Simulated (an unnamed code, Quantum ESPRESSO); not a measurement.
# BaO (Fm-3m): third-order response

Aim: Raman and infrared lines of BaO (Fm-3m).

Main program and level: Quantum ESPRESSO 8.0 development, patched; DFT LDA, scalar-relativistic, plane waves, PseudoDojo norm-conserving pseudopotentials.

The database entry behind the starting cell differs from later determinations by our own check (about 0.7 % short), so it need not match the best structure at ambient conditions.

## Step 1: Set-up

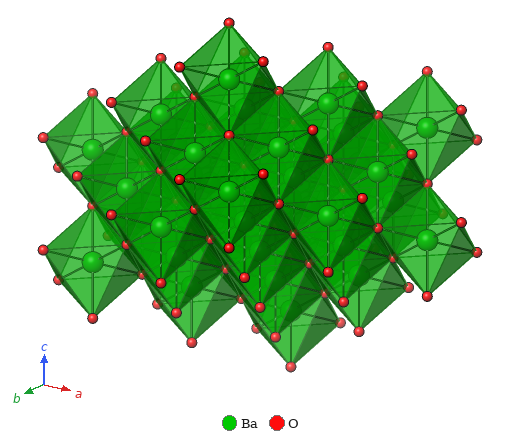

The starting structure, seen from a free direction (barium green, oxygen red). 2×2×1 cells are drawn. This picture shows the conventional cell, with its axes. Some periodic images of atoms are drawn too.

## Step 2: A first look

A cheap run with smearing and empty bands tells whether the crystal has a gap, which decides between fixed occupations and smearing later on.

probe.in reads:

```
&CONTROL
  calculation = 'scf'
  prefix      = 'x'
  outdir      = './tmp'
  pseudo_dir  = './pseudo'
  tprnfor     = .true.
  tstress     = .true.
  verbosity   = 'high'
/
&SYSTEM
  ibrav       = 0
  nat         = 2
  ntyp        = 2
  ecutwfc     = 84.0
  occupations = 'smearing'
  smearing    = 'gaussian'
  degauss     = 0.01
/
&ELECTRONS
  conv_thr         = 1.0d-07
  mixing_beta      = 0.7
  electron_maxstep = 100
/
ATOMIC_SPECIES
 Ba    137.3270  Ba.upf
 O      15.9990  O.upf
CELL_PARAMETERS angstrom
    -2.750000000    0.000000000    2.750000000
     0.000000000    2.750000000    2.750000000
    -2.750000000    2.750000000    0.000000000
ATOMIC_POSITIONS crystal
 Ba     0.000000000   0.000000000   0.000000000
 O      0.500000000   0.500000000   0.500000000
K_POINTS automatic
 6 6 6 0 0 0
```

Started as:

```console
> OMP_NUM_THREADS=1 mpirun -n 4 pw.x -nk 4 -in probe.in > probe.out
```

Log:

```text
[banners, grids, parts of the stress and lines that vanish by symmetry left out]
Program PWSCF v.8.0dev
     Message from routine setup:
     using ibrav=0 with symmetry is DISCOURAGED, use correct ibrav instead
[...]
kinetic-energy cutoff     =      84.0000  Ry
     charge density cutoff     =     336.0000  Ry
     scf convergence threshold =      1.0E-07
[...]
Exchange-correlation= SLA-PW-NOGX-NOGC
                           (   1   4   0   0   0   0   0)
[...]
48 Sym. Ops., with inversion, found
[...]
(     0          1          0      )
                  (     0          0          1      )
[...]
(  0.0000000  1.0000000  0.0000000 )
                  ( -0.0000000 -0.0000000  1.0000000 )
[...]
(     1          0         -1      )
                  (     0          0         -1      )
[...]
( -0.0000000 -1.0000000 -0.0000000 )
[...]
(     0          1         -1      )
                  (     0          1          0      )
[...]
( -1.0000000  0.0000000  0.0000000 )
                  (  0.0000000  1.0000000 -0.0000000 )
[...]
number of k points=    16  Gaussian smearing, width (Ry)=  0.0100
[...]
End of self-consistent calculation
[...]
the Fermi energy is     9.4584 ev
!    total energy              =     -89.57492055 Ry
[...]
convergence has been achieved in  10 iterations
[...]
atom    1 type  1   force =     0.00000000   -0.00000000    0.00000000
     atom    2 type  2   force =     0.00000000    0.00000000    0.00000000
[...]
Total force =     0.000000     Total SCF correction =     0.000000
[...]
total   stress  (Ry/bohr**3)                   (kbar)     P=      -21.33
[...]
XML data file, charge density, pseudopotentials, collected wavefunctions

   JOB DONE.
```

The job ended after 3.9 s (4 MPI ranks of Arm Neoverse V2, shared host).

Read from the output:

```
volume per atom   : 20.80 Å³
pressure          : -2.133 GPa
gap on the k-mesh : 1.800 eV
```

A gap of 1.8 eV opens on this mesh, so the crystal is taken as an insulator; the start stands at -2.1 GPa.

## Step 3: Relaxation

The harmonic expansion starts where the forces on the atoms vanish, and stress shifts the frequencies, so cell and atoms are relaxed with tight thresholds.

relax.in reads:

```
&CONTROL
  calculation   = 'vc-relax'
  prefix        = 'x'
  outdir        = './tmp'
  pseudo_dir    = './pseudo'
  tprnfor       = .true.
  tstress       = .true.
  forc_conv_thr = 2.0d-05
  etot_conv_thr = 1.0d-07
  nstep         = 40
/
&SYSTEM
  ibrav       = 0
  nat         = 2
  ntyp        = 2
  ecutwfc     = 84.0
  occupations = 'fixed'
  nbnd        = 10
/
&ELECTRONS
  conv_thr         = 1.0d-11
  mixing_beta      = 0.7
  electron_maxstep = 100
/
&IONS
/
&CELL
  press_conv_thr = 0.2
/
ATOMIC_SPECIES
 Ba    137.3270  Ba.upf
 O      15.9990  O.upf
CELL_PARAMETERS angstrom
    -2.750000000    0.000000000    2.750000000
     0.000000000    2.750000000    2.750000000
    -2.750000000    2.750000000    0.000000000
ATOMIC_POSITIONS crystal
 Ba     0.000000000   0.000000000   0.000000000
 O      0.500000000   0.500000000   0.500000000
K_POINTS automatic
 10 10 10 0 0 0
```

Started as:

```console
> OMP_NUM_THREADS=1 mpirun -n 4 pw.x -nk 4 -in relax.in > relax.out
```

Log:

```text
[banners, grids, parts of the stress and lines that vanish by symmetry left out]
[banner, memory and clock lines left out]
Program PWSCF v.8.0dev

[...]
kinetic-energy cutoff     =      84.0000  Ry
     charge density cutoff     =     336.0000  Ry
     scf convergence threshold =      1.0E-11
[...]
energy convergence thresh.=      1.0E-07
     force convergence thresh. =      2.0E-05
     press convergence thresh. =      2.0E-01
     Exchange-correlation= SLA-PW-NOGX-NOGC
                           (   1   4   0   0   0   0   0)
[...]
48 Sym. Ops., with inversion, found
[...]
number of k points=    47
[...]
End of self-consistent calculation
[...]
highest occupied, lowest unoccupied level (ev):     8.5706   10.3717
!    total energy              =     -89.57492924 Ry
[...]
convergence has been achieved in  15 iterations
[...]
atom    1 type  1   force =    -0.00000000   -0.00000000    0.00000000
     atom    2 type  2   force =     0.00000000    0.00000000   -0.00000000
     Total force =     0.000000     Total SCF correction =     0.000000
[...]
total   stress  (Ry/bohr**3)                   (kbar)     P=      -21.21
[...]
number of bfgs steps    =   0
[...]
CELL_PARAMETERS (angstrom)
[...]
ATOMIC_POSITIONS (crystal)
Ba               0.0000000000       -0.0000000000       -0.0000000000
O                0.5000000000        0.5000000000        0.5000000000
[...]
New effective cutoffs (rho, wfc):  337.19   84.61
[...]
End of self-consistent calculation
[...]
highest occupied, lowest unoccupied level (ev):     8.7269   10.4864
!    total energy              =     -89.57527976 Ry
[...]
convergence has been achieved in   7 iterations
[...]
atom    1 type  1   force =    -0.00000000   -0.00000000   -0.00000000
     atom    2 type  2   force =     0.00000000    0.00000000    0.00000000
     Total force =     0.000000     Total SCF correction =     0.000000
[...]
total   stress  (Ry/bohr**3)                   (kbar)     P=      -12.80
[...]
number of bfgs steps    =   1
[...]
CELL_PARAMETERS (angstrom)
[...]
ATOMIC_POSITIONS (crystal)
Ba               0.0000000000       -0.0000000000        0.0000000000
O                0.5000000000        0.5000000000        0.5000000000
[...]
New effective cutoffs (rho, wfc):  340.86   85.53
[...]
End of self-consistent calculation
[...]
highest occupied, lowest unoccupied level (ev):     8.9662   10.6606
!    total energy              =     -89.57546810 Ry
[...]
convergence has been achieved in   8 iterations
[...]
atom    1 type  1   force =    -0.00000000   -0.00000000    0.00000000
     atom    2 type  2   force =     0.00000000    0.00000000    0.00000000
     Total force =     0.000000     Total SCF correction =     0.000000
[...]
total   stress  (Ry/bohr**3)                   (kbar)     P=        0.65
[...]
number of bfgs steps    =   2
[...]
CELL_PARAMETERS (angstrom)
[...]
ATOMIC_POSITIONS (crystal)
[...]
New effective cutoffs (rho, wfc):  340.69   85.48
[...]
End of self-consistent calculation
[...]
highest occupied, lowest unoccupied level (ev):     8.9547   10.6522
!    total energy              =     -89.57546856 Ry
[...]
convergence has been achieved in   7 iterations
[...]
atom    1 type  1   force =     0.00000000    0.00000000    0.00000000
     atom    2 type  2   force =     0.00000000    0.00000000    0.00000000
     Total force =     0.000000     Total SCF correction =     0.000000
[...]
total   stress  (Ry/bohr**3)                   (kbar)     P=       -0.02
[...]
number of bfgs steps    =   3
[...]
small trust_radius: resetting bfgs history
[...]
CELL_PARAMETERS (angstrom)
[...]
ATOMIC_POSITIONS (crystal)
[...]
New effective cutoffs (rho, wfc):  340.69   85.48
[...]
End of self-consistent calculation
[...]
highest occupied, lowest unoccupied level (ev):     8.9548   10.6523
!    total energy              =     -89.57546856 Ry
[...]
convergence has been achieved in   3 iterations
[...]
atom    1 type  1   force =     0.00000000    0.00000000   -0.00000000
     atom    2 type  2   force =    -0.00000000    0.00000000    0.00000000
     Total force =     0.000000     Total SCF correction =     0.000000
[...]
total   stress  (Ry/bohr**3)                   (kbar)     P=       -0.01
[...]
bfgs converged in   5 scf cycles and   4 bfgs steps
[...]
End of BFGS Geometry Optimization
     Final enthalpy           =     -89.5754685556 Ry
     File ./tmp/x.bfgs deleted, as requested
[...]
CELL_PARAMETERS (angstrom)
[...]
ATOMIC_POSITIONS (crystal)
Ba               0.0000000000       -0.0000000000        0.0000000000
O                0.5000000000        0.5000000000        0.5000000000
[...]
Final scf calculation at the relaxed structure.
[...]
kinetic-energy cutoff     =      84.0000  Ry
     charge density cutoff     =     336.0000  Ry
     scf convergence threshold =      1.0E-13
[...]
press convergence thresh. =      2.0E-01
     Exchange-correlation= SLA-PW-NOGX-NOGC
                           (   1   4   0   0   0   0   0)
[...]
48 Sym. Ops., with inversion, found
[...]
number of k points=    47
[...]
End of self-consistent calculation
[...]
highest occupied, lowest unoccupied level (ev):     8.9548   10.6523
!    total energy              =     -89.57546164 Ry
[...]
convergence has been achieved in  16 iterations
[...]
atom    1 type  1   force =     0.00000000    0.00000000    0.00000000
     atom    2 type  2   force =     0.00000000    0.00000000    0.00000000
     Total force =     0.000000     Total SCF correction =     0.000000
[...]
total   stress  (Ry/bohr**3)                   (kbar)     P=       -0.09
[...]
XML data file, charge density, pseudopotentials, collected wavefunctions
```

Run time: 43 s. Hardware: 4 MPI ranks.

Relaxation path:

| step | energy less that of the first step (eV) | largest force (eV/Å) | pressure (GPa) | volume (Å³) |
| --- | --- | --- | --- | --- |
| 1 | 0.0000 | 0.0000 | -2.12 | 41.59 |
| 2 | -0.0048 | 0.0000 | -1.28 | 41.15 |
| 3 | -0.0073 | 0.0000 | 0.07 | 40.48 |
| 4 | -0.0073 | 0.0000 | 0.00 | 40.51 |
| 5 | -0.0073 | 0.0000 | 0.00 | 40.51 |
| 6 | -0.0072 | 0.0000 | -0.01 | 40.51 |

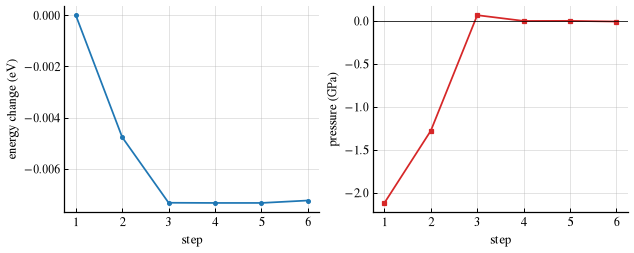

Energy and pressure along the relaxation.

| conventional cell, symmetrised | before | after | change |
| --- | --- | --- | --- |
| a (Å) | 5.500 | 5.452 | -0.9 % |
| b (Å) | 5.500 | 5.452 | -0.9 % |
| c (Å) | 5.500 | 5.452 | -0.9 % |
| volume (Å³/atom) | 20.80 | 20.26 | -2.6 % |

Final coordinates:

```xyz
2
Lattice="-2.7260 0.0000 2.7260 0.0000 2.7260 2.7260 -2.7260 2.7260 0.0000" Properties=species:S:1:pos:R:3 pbc="T T T"
Ba    0.0000    0.0000    0.0000
O    -2.7260    2.7260    2.7260
```

The last row of the table of steps is pw.x's closing run on a basis chosen anew for the final cell, so its energy can jump.

This step gave:

```yaml
volume_per_atom: 20.26 Å³
pressure: -0.009 GPa
gap_on_the_k_mesh: 1.697 eV
```

The volume changes by -2.6 % from the cell with which this run began.

## Step 4: Self-consistent run for the response

Perturbation theory inherits every error of the wavefunctions, so the threshold is set near the limit of the arithmetic. With a gap, occupations are fixed, which also allows the response to an electric field.

scf.in reads:

```
&CONTROL
  calculation = 'scf'
  prefix      = 'x'
  outdir      = './tmp'
  pseudo_dir  = './pseudo'
  tprnfor     = .true.
  tstress     = .true.
/
&SYSTEM
  ibrav       = 0
  nat         = 2
  ntyp        = 2
  ecutwfc     = 84.0
  occupations = 'fixed'
  nbnd        = 10
/
&ELECTRONS
  conv_thr         = 1.0d-12
  mixing_beta      = 0.7
  electron_maxstep = 100
/
ATOMIC_SPECIES
 Ba    137.3270  Ba.upf
 O      15.9990  O.upf
CELL_PARAMETERS angstrom
    -2.725958162    0.000000000    2.725958162
     0.000000000    2.725958162    2.725958162
    -2.725958162    2.725958162    0.000000000
ATOMIC_POSITIONS crystal
 Ba     0.000000000   0.000000000   0.000000000
 O      0.500000000   0.500000000   0.500000000
K_POINTS automatic
 12 12 12 0 0 0
```

Started as:

```console
> OMP_NUM_THREADS=1 mpirun -n 4 pw.x -nk 4 -in scf.in > scf.out
```

Log:

```text
[banners, grids, parts of the stress and lines that vanish by symmetry left out]
[banner, memory and clock lines left out]
Program PWSCF v.8.0dev

[...]
kinetic-energy cutoff     =      84.0000  Ry
     charge density cutoff     =     336.0000  Ry
     scf convergence threshold =      1.0E-12
[...]
Exchange-correlation= SLA-PW-NOGX-NOGC
                           (   1   4   0   0   0   0   0)
[...]
48 Sym. Ops., with inversion, found
[...]
number of k points=    72
[...]
End of self-consistent calculation
[...]
highest occupied, lowest unoccupied level (ev):     8.9548   10.6523
!    total energy              =     -89.57546165 Ry
[...]
convergence has been achieved in  18 iterations
[...]
atom    1 type  1   force =    -0.00000000    0.00000000   -0.00000000
     atom    2 type  2   force =     0.00000000    0.00000000    0.00000000
     Total force =     0.000000     Total SCF correction =     0.000000
[...]
total   stress  (Ry/bohr**3)                   (kbar)     P=       -0.09
[...]
XML data file, charge density, pseudopotentials, collected wavefunctions
```

The job ended after 19 s (4 MPI ranks; 74 s of CPU time).

The cell stands at -0.009 GPa, close enough for phonons.

(Part 1 of 3 ends here.)

[Host names and launcher messages were left out of these logs when they were recorded.]

[Logs are printed without paths, hosts, clocks, repeated set-up lines and the standing remarks that a program may print on its own settings, such as how far it seeks lower states.]

[Hosts, paths, dates, database ids (printed as entryN), source tags and the programs' standing remarks are cut or masked in the printed files.]
